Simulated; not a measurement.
# Pr³⁺ in [Xe] 4f2: an all-electron calculation

What are the levels of the praseodymium ion Pr3+, how large are its shells, and how does its energy divide?

The numbers are computed with a radial shooting solver on a logarithmic mesh, Libxc functionals (scalar-relativistic Kohn-Sham, r2SCAN, spin-polarised, spherical densities, finite nucleus; open shells are filled with parallel spins first), except any that are marked as measured or tabulated.

## 1. What is computed

* element: praseodymium (Z = 59)
* charge: +3
* electrons: 56
* configuration: [Xe] 4f2
* nuclear rms radius: 4.8919 fm

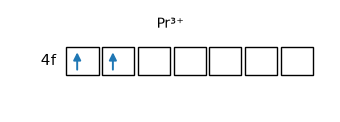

Occupation of the outer shells (arrows by Hund's rule).

In the logs a row gives level, spin channel, occupation and eigenvalue; Etot, Ekin, Encl (electron-nucleus), Eh (Hartree) and Exc are energies, all in hartree; err is the last residual, it the number of iterations.

## 2. The run

Settings of this run:

```text
Z 59
configuration [Xe] 4f2
relativity scalar-relativistic
functional r2scan,r2scan
spin polarised
nucleus finite rms 4.8919 fm
c 137.035999084
```

Run with:

```sh
$ python run_ks.py task.json out
```

This one command runs every case of the session in turn.

The program printed:

```text
1s      1   1.0000       -1540.17330893
2s      1   1.0000        -249.43643179
2p      1   3.0000        -223.18313290
3s      1   1.0000         -55.00142778
3p      1   3.0000         -46.63955779
3d      1   5.0000         -34.90491148
4s      1   1.0000         -11.97854280
4p      1   3.0000          -9.22590014
4d      1   5.0000          -5.27308176
4f      1   2.0000          -1.10403641
5s      1   1.0000          -2.46872062
5p      1   3.0000          -1.76496771
1s      2   1.0000       -1540.17327717
2s      2   1.0000        -249.43693457
2p      2   3.0000        -223.18342096
3s      2   1.0000         -54.97566797
3p      2   3.0000         -46.61366943
3d      2   5.0000         -34.88440299
4s      2   1.0000         -11.90378529
4p      2   3.0000          -9.14946441
4d      2   5.0000          -5.19445866
4f      2   0.0000          -1.03154371
5s      2   1.0000          -2.42568713
5p      2   3.0000          -1.73244864
Etot -9236.593226190078
Ekin 9809.858913748736
Encl -22346.42945578594
Eh 3515.386566377704
Exc -215.40925053057808
err 4.544872494922849e-06
it 11
```

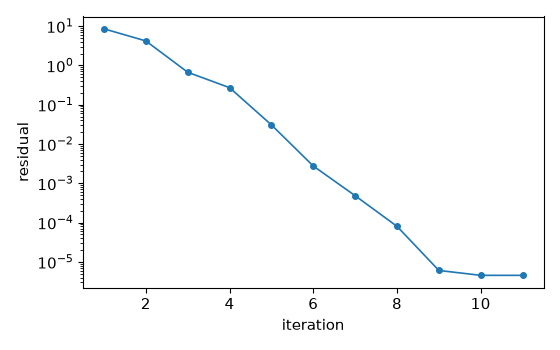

Residual of the self-consistent cycle.

## 3. Radial structure

Sizes of the orbitals, from the radial functions (bohr):

```
  level  occupation  energy (eV)      <r>  outermost maximum (interpolated)  90 % within  nodes
  1s up           1       -41910  0.02410                            0.0154       0.0435      0
1s down           1       -41910  0.02410                            0.0154       0.0435      0
2s down           1      -6787.5   0.1030                            0.0872        0.159      1
  2s up           1      -6787.5   0.1030                            0.0872        0.159      1
2p down           3      -6073.1  0.09056                            0.0703        0.147      0
  2p up           3      -6073.1  0.09056                            0.0703        0.147      0
  3s up           1      -1496.7   0.2719                             0.249        0.399      2
3s down           1      -1496.0   0.2718                             0.249        0.399      2
  3p up           3      -1269.1   0.2702                             0.244        0.405      1
3p down           3      -1268.4   0.2701                             0.244        0.404      1
  3d up           5      -949.81   0.2476                             0.201        0.387      0
3d down           5      -949.25   0.2474                             0.201        0.386      0
  4s up           1      -325.95   0.6218                             0.579        0.892      3
4s down           1      -323.92   0.6216                             0.579        0.892      3
  4p up           3      -251.05   0.6579                             0.604        0.955      2
4p down           3      -248.97   0.6576                             0.604        0.955      2
  4d up           5      -143.49   0.7233                             0.634         1.09      1
4d down           5      -141.35   0.7234                             0.634         1.09      1
  5s up           1      -67.177    1.470                              1.34         2.10      4
5s down           1      -66.006    1.483                              1.34         2.12      4
  5p up           3      -48.027    1.670                              1.49         2.41      3
5p down           3      -47.142    1.686                              1.50         2.44      3
  4f up           2      -30.042    1.004                             0.676         1.70      0
4f down           0      -28.070    1.021                             0.677         1.75      0
```

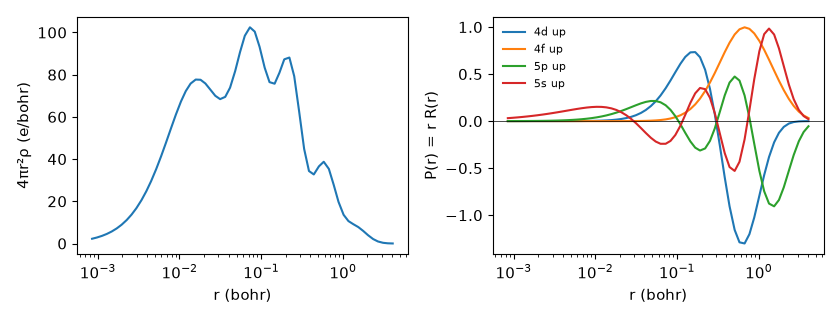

Left: shells in the radial density. Right: radial functions of the outer levels.

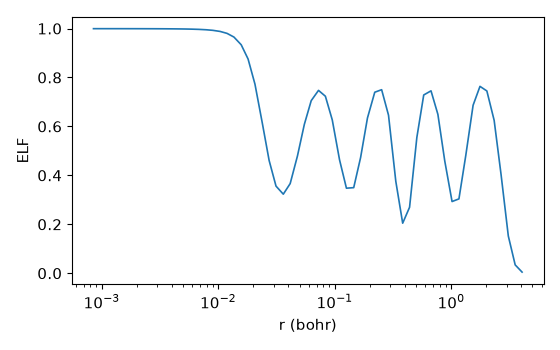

Electron localisation function against radius.

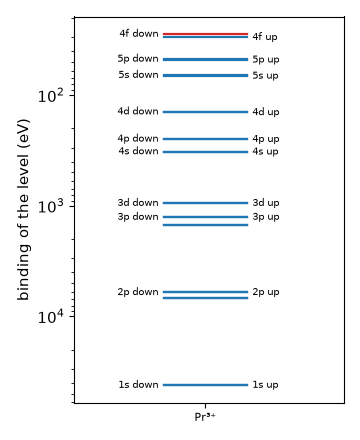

Level scheme on a logarithmic scale; filled levels blue, empty ones red.

Radial Coulomb (F) and exchange (G) integrals, eV:

```
integral  shells   value
      F0  4f, 4f  25.145
      F2  4f, 4f  11.804
      F4  4f, 4f   7.374
      F6  4f, 4f   5.296
      F0  4f, 5p  17.211
      F2  4f, 5p   6.414
      G2  4f, 5p   3.622
      G4  4f, 5p   2.767
      F0  4f, 5s  18.944
      G3  4f, 5s   4.017
```

X-ray form factor f at sin θ/λ (1/Å): 0.05: 55.32, 0.15: 50.62, 0.25: 44.14, 0.4: 35.90, 0.6: 28.35, 1: 19.19, 1.5: 14.02.

## 4. Summary of results

```
                        quantity                     value
                    total energy        -9236.5932 hartree
exchange-correlation share of it                    2.33 %
                            −T/E                    1.0621
          highest occupied level         4f up, -30.042 eV
    most extended occupied level  5p down, <r> = 1.69 bohr
 radius at density 0.001 e/bohr³                 3.41 bohr
    maxima of the radial density                         4
         ionisation energy, NIST      38.98 (semi-emp.) eV
```

**Reading.** 5 principal shells are occupied and 4 maxima appear in the radial density; where shells overlap, one shows as a shoulder or not at all. −T/E is 1.062: with relativity the kinetic term as defined here no longer equals −E. Minus the highest eigenvalue, 30.042 eV, is 77 % of the tabulated ionisation energy (38.98 eV); the potential of a semilocal functional falls off too fast, so its top eigenvalue is too shallow. Open shells are spherical and high-spin; term and fine-structure splittings are not resolved. Spin-orbit splitting is averaged out at the scalar-relativistic level.

Cost: the run behind this took 0.27 s (wall time) on one thread (processor not recorded).
